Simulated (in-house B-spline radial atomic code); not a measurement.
# Ce²⁷⁺: ionisation energy by several methods

Aim: the ionisation energy of Ce²⁷⁺ by several methods, each as the difference of two self-consistent energies (Ce²⁷⁺ and the next ion, [Ar] 3d10 4s2).

Program: in-house B-spline radial atomic code version 1. Level of theory: scalar-relativistic (X2C), several functionals, spin-polarised; spherical all-electron atom at the radial basis limit. These are calculated values, not measurements, unless marked.

**1. What is computed**

* element: cerium (Z = 58)
* charge: +27
* electrons: 31
* configuration: [Ar] 3d10 4s2 4p1
* nucleus: Fermi, rms radius 4.877 fm

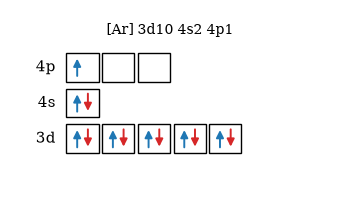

Outer shells as boxes.

Where spins are not typed, each open shell is filled with up spins first.

**2. revTPSS, a meta-GGA**

Input settings:

```ini
Z = 58
electrons = 31.0
configuration = [Ar] 3d10 4s2 4p1
hamiltonian = x2c
method = revtpss,revtpss
spin_polarised = True
nucleus = fermi
rms_radius = 4.8771
mass_number = 140
atomic_mass = 139.905448433
speed_of_light = 137.035999084
```

Main fields of the result record, rounded:

```text
status: converged
scf [iteration, energy, orbital gradient]:
  - [1, -8497.59282303, 0.0924]
  - [2, -8497.59547152, 0.00201]
  - [3, -8497.59548357, 0.000821]
  - [4, -8497.59548504, 0.000346]
  - [5, -8497.59548523, 7.01e-05]
  - [6, -8497.59548524, 4.92e-06]
  - [7, -8497.59548525, 1.12e-07]
energy [hartree]: {"total": -8497.59548525, "kinetic": 9142.41003824, "nuclear": -19638.7782379, "coulomb": 2177.89462784, "xc": -179.121913468}
orbitals [hartree, bohr; first row names the columns]:
  - ["name", "occ", "eps", "<r>", "<r^2>", "<1/r>", "r_max"]
  - ["1s up", 1.0, -1511.3516, 0.023903, 0.0007861, 67.176, 0.01495]
  - ["1s down", 1.0, -1511.3305, 0.023902, 0.00078608, 67.176, 0.01495]
  - ["2s up", 1.0, -269.39149, 0.10441, 0.012921, 15.415, 0.088816]
  - ["2s down", 1.0, -269.38075, 0.1044, 0.012921, 15.415, 0.088818]
  - ["2p up", 3.0, -244.93608, 0.091823, 0.010302, 13.944, 0.071212]
  - ["2p down", 3.0, -244.91577, 0.091825, 0.010303, 13.943, 0.071217]
  - ["3s up", 1.0, -81.938503, 0.27435, 0.086011, 5.571, 0.25267]
  - ["3s down", 1.0, -81.92116, 0.27431, 0.085967, 5.5707, 0.25271]
  - ["3p up", 3.0, -74.097997, 0.27142, 0.085318, 5.1469, 0.24668]
  - ["3p down", 3.0, -74.074791, 0.27135, 0.085257, 5.1472, 0.24673]
  - ["3d up", 5.0, -63.097121, 0.24727, 0.07169, 4.8598, 0.20207]
  - ["3d down", 5.0, -63.070882, 0.24717, 0.071614, 4.8608, 0.20208]
  - ["4s up", 1.0, -37.129045, 0.56827, 0.36235, 2.5892, 0.55544]
  - ["4s down", 1.0, -36.925248, 0.56822, 0.36246, 2.5918, 0.55488]
  - ["4p up", 1.0, -34.228422, 0.58197, 0.38233, 2.4216, 0.56834]
sum_r [bohr^k]: {"-1": 347.0718, "1": 7.175179, "2": 2.596591}
radius_at_0.001 [bohr]: 1.303
radius_enclosing [bohr]: {"0.5": 0.1999, "0.9": 0.4569, "0.99": 0.7983}
slater [hartree]:
  F0(4s up,4s up): 1.576
  F0(4s up,4s down): 1.5761
  F0(4s up,4p up): 1.557
  G1(4s up,4p up): 1.0565
  F0(4s down,4s down): 1.5761
  F0(4s down,4p up): 1.557
  F0(4p up,4p up): 1.5394
  F2(4p up,4p up): 0.80649
ionisation_energy [hartree]: 34.8862475
```

Run time: 0.29 s. Hardware: 1 thread, shared host.

The run also solves the next ion with the same method; the record keeps the difference, ionisation_energy. radius_at_0.001 is where the density falls to 0.001 electrons per bohr³. Meta-GGA runs start from a PBE run whose iterations are not counted.

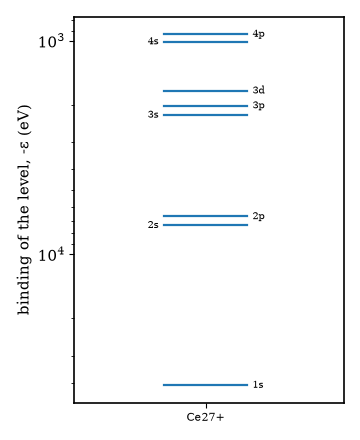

Orbital energies of this run on a logarithmic scale (up spins).

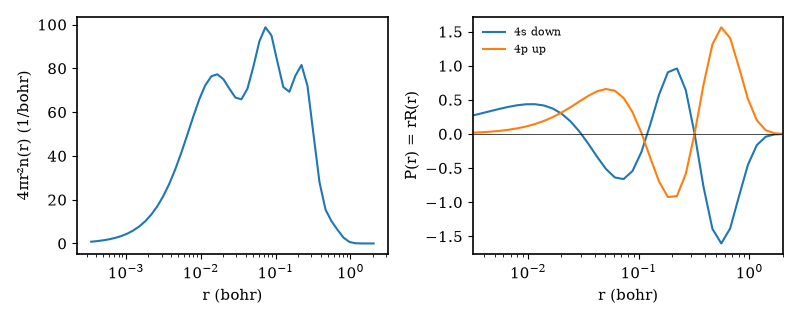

Radial density (left) and the radial functions of 4s down, 4p up (right).

On the record's full grid the radial density has clear maxima near r = 0.017, 0.073, 0.22 bohr.

X-ray form factor of the spherical density:

| sinθ/λ (1/Å) | f (electrons) |
| --- | --- |
| 0 | 31.000 |
| 0.1 | 30.810 |
| 0.2 | 30.254 |
| 0.3 | 29.372 |
| 0.4 | 28.225 |
| 0.6 | 25.421 |
| 0.8 | 22.378 |
| 1 | 19.465 |
| 1.4 | 14.543 |
| 1.8 | 10.849 |
| 2.5 | 6.988 |
| 4 | 4.382 |
| 6 | 2.502 |

**3. PW91, a GGA**

The settings differ from step 2 so:

```diff
@@ -4,3 +4,3 @@
 hamiltonian = x2c
-method = revtpss,revtpss
+method = pw91,pw91
 spin_polarised = True
```

Main fields:

```text
status: converged
iterations: 8
energy [hartree]: {"total": -8499.58757333, "kinetic": 9144.9401517, "nuclear": -19641.8802491, "coulomb": 2178.49600996, "xc": -181.143485887}
orbitals [hartree, bohr; first row names the columns]:
  - ["name", "occ", "eps", "<r>"]
  - ["1s up", 1.0, -1510.2006, 0.023912]
  - ["1s down", 1.0, -1510.1773, 0.023912]
  - ["2s up", 1.0, -269.23907, 0.10444]
  - ["2s down", 1.0, -269.22625, 0.10444]
  - ["2p up", 3.0, -244.96864, 0.091798]
  - ["2p down", 3.0, -244.94801, 0.0918]
  - ["3s up", 1.0, -81.820884, 0.27451]
  - ["3s down", 1.0, -81.794893, 0.27443]
  - ["3p up", 3.0, -74.056, 0.27142]
  - ["3p down", 3.0, -74.026838, 0.27133]
  - ["3d up", 5.0, -63.11, 0.24718]
  - ["3d down", 5.0, -63.082851, 0.24707]
  - ["4s up", 1.0, -37.132035, 0.56777]
  - ["4s down", 1.0, -36.975522, 0.56774]
  - ["4p up", 1.0, -34.255351, 0.58137]
sum_r [bohr^k]: {"-1": 347.1272, "1": 7.172871, "2": 2.594814}
ionisation_energy [hartree]: 34.9337674
```

It took 0.19 s on 1 thread, shared host.

**4. LDA (PW92)**

The settings differ from step 3 so:

```diff
@@ -4,3 +4,3 @@
 hamiltonian = x2c
-method = pw91,pw91
+method = lda,pw
 spin_polarised = True
```

Main fields:

```text
status: converged
iterations: 8
energy [hartree]: {"total": -8491.36746227, "kinetic": 9133.00980424, "nuclear": -19629.2378245, "coulomb": 2177.69222985, "xc": -172.83167185}
orbitals [hartree, bohr; first row names the columns]:
  - ["name", "occ", "eps", "<r>"]
  - ["1s up", 1.0, -1508.393, 0.023935]
  - ["1s down", 1.0, -1508.3681, 0.023935]
  - ["2s up", 1.0, -268.98617, 0.10453]
  - ["2s down", 1.0, -268.9704, 0.10453]
  - ["2p up", 3.0, -244.85839, 0.091839]
  - ["2p down", 3.0, -244.83645, 0.091841]
  - ["3s up", 1.0, -81.726181, 0.27482]
  - ["3s down", 1.0, -81.698817, 0.27474]
  - ["3p up", 3.0, -74.006331, 0.27161]
  - ["3p down", 3.0, -73.976447, 0.27152]
  - ["3d up", 5.0, -63.095554, 0.24723]
  - ["3d down", 5.0, -63.06789, 0.24712]
  - ["4s up", 1.0, -37.127356, 0.56771]
  - ["4s down", 1.0, -36.986946, 0.5676]
  - ["4p up", 1.0, -34.263507, 0.58099]
sum_r [bohr^k]: {"-1": 346.8856, "1": 7.174987, "2": 2.595789}
ionisation_energy [hartree]: 34.9486947
```

Run time: 0.16 s. Hardware: 1 thread, shared host.

**5. LDA (VWN5)**

The settings differ from step 4 so:

```diff
@@ -4,3 +4,3 @@
 hamiltonian = x2c
-method = lda,pw
+method = lda,vwn
 spin_polarised = True
```

Main fields:

```text
status: converged
iterations: 8
energy [hartree]: {"total": -8491.3813313, "kinetic": 9133.00729611, "nuclear": -19629.2348895, "coulomb": 2177.69176939, "xc": -172.845507239}
orbitals [hartree, bohr; first row names the columns]:
  - ["name", "occ", "eps", "<r>"]
  - ["1s up", 1.0, -1508.3933, 0.023935]
  - ["1s down", 1.0, -1508.3683, 0.023935]
  - ["2s up", 1.0, -268.98656, 0.10453]
  - ["2s down", 1.0, -268.97079, 0.10453]
  - ["2p up", 3.0, -244.85876, 0.091839]
  - ["2p down", 3.0, -244.83683, 0.091841]
  - ["3s up", 1.0, -81.726659, 0.27482]
  - ["3s down", 1.0, -81.699299, 0.27474]
  - ["3p up", 3.0, -74.006807, 0.27161]
  - ["3p down", 3.0, -73.976927, 0.27152]
  - ["3d up", 5.0, -63.096025, 0.24723]
  - ["3d down", 5.0, -63.068365, 0.24712]
  - ["4s up", 1.0, -37.127877, 0.56771]
  - ["4s down", 1.0, -36.987338, 0.5676]
  - ["4p up", 1.0, -34.264026, 0.58099]
sum_r [bohr^k]: {"-1": 346.8856, "1": 7.174985, "2": 2.595785}
ionisation_energy [hartree]: 34.9491905
```

It took 0.16 s on 1 thread, shared host.

**6. Results**

| method | rung | total energy (hartree) | ΔSCF (eV) | −ε highest (eV) | ΔSCF less tabulated (eV) |
| --- | --- | --- | --- | --- | --- |
| LDA (PW92) | LDA | -8491.3675 | 951.00 | 932.36 (4p up) | -14.00 |
| LDA (VWN5) | LDA | -8491.3813 | 951.02 | 932.37 (4p up) | -13.98 |
| PW91 | GGA | -8499.5876 | 950.60 | 932.14 (4p up) | -14.40 |
| revTPSS | meta-GGA | -8497.5955 | 949.30 | 931.40 (4p up) | -15.70 |

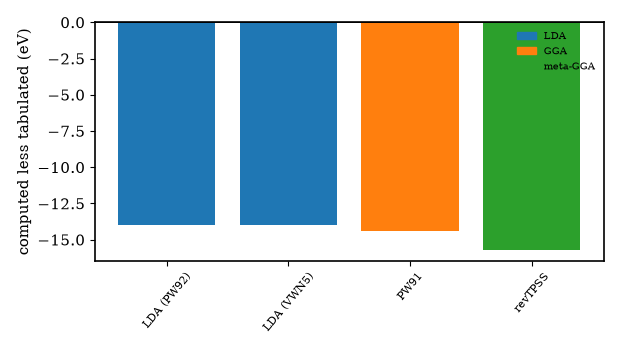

Error of each method against the tabulated value; one colour a rung.

Tables give 965 ± 4 eV (tabulated theoretical; NIST Atomic Spectra Database) for the ionisation energy. LDA (VWN5) misses by -13.98 eV, the least, and revTPSS by -15.70 eV (1.6 %), the most. Mean absolute error by rung (exchange-only levels left out): LDA 13.99 eV, GGA 14.40 eV, meta-GGA 15.70 eV. All methods miss on the same side by much the same amount, which points to something that they share. Relativistic terms that these runs lack can be as large as the gaps between close methods, so the nearest may be so by luck. Spin-orbit coupling is left out. Open shells are averaged (over orientations, and over spins where the run is restricted), while tables refer to the lowest levels.

Members of this set that are not shown: 3 used exact exchange with fractional occupations of an open shell, which is unsound here.

What each method cost (CPU seconds, one thread, shared host; runs marked * also made radial tables):

| method | CPU time | miss (eV) |
| --- | --- | --- |
| LDA (PW92) | 0.16 s | -14.00 |
| LDA (VWN5) | 0.16 s | -13.98 |
| PW91* | 0.19 s | -14.40 |
| revTPSS* | 0.29 s | -15.70 |
